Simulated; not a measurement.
# KI: vibrational heat capacity

KI in the cubic space group Pm3̄m, with a = 4.121 Å. The phonons behind the curve were computed with LDA from force constants that density-functional perturbation theory gave on 4 × 4 × 4 wavevectors (a plane-wave cutoff of 420 eV and 8 × 8 × 8 k-points), at the computed lattice constants.

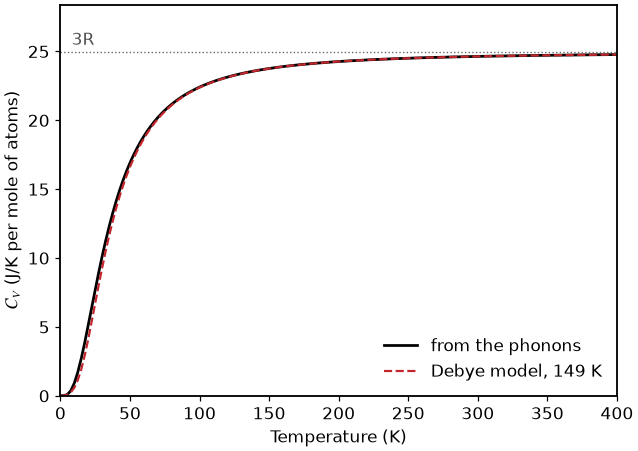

At 300 K the heat capacity is 24.6 J/K per mole of atoms, 99 % of the classical 3R = 24.9. Half of 3R is reached at 36 K and 90 % at 101 K. The highest phonon frequency is 138 cm⁻¹, which corresponds to 198 K: far below that temperature the stiffest modes are hardly excited. The dashed line is a Debye model with 149 K, taken from the second moment of the spectrum. It departs most near 22 K, where it is 1.0 J/K lower than the sum over the computed modes. The calculation is harmonic and at constant volume, so a measured heat capacity at constant pressure lies somewhat higher at high temperature.

KI normally takes another structure (Fm3̄m).

Run time: 92 s on 4 threads of Intel Xeon Platinum 8488C (Sapphire Rapids), shared host (DFPT phonons, LDA, KI, 2 atoms, k-mesh 8×8×8, cutoff 420 eV, q-mesh 4×4×4).
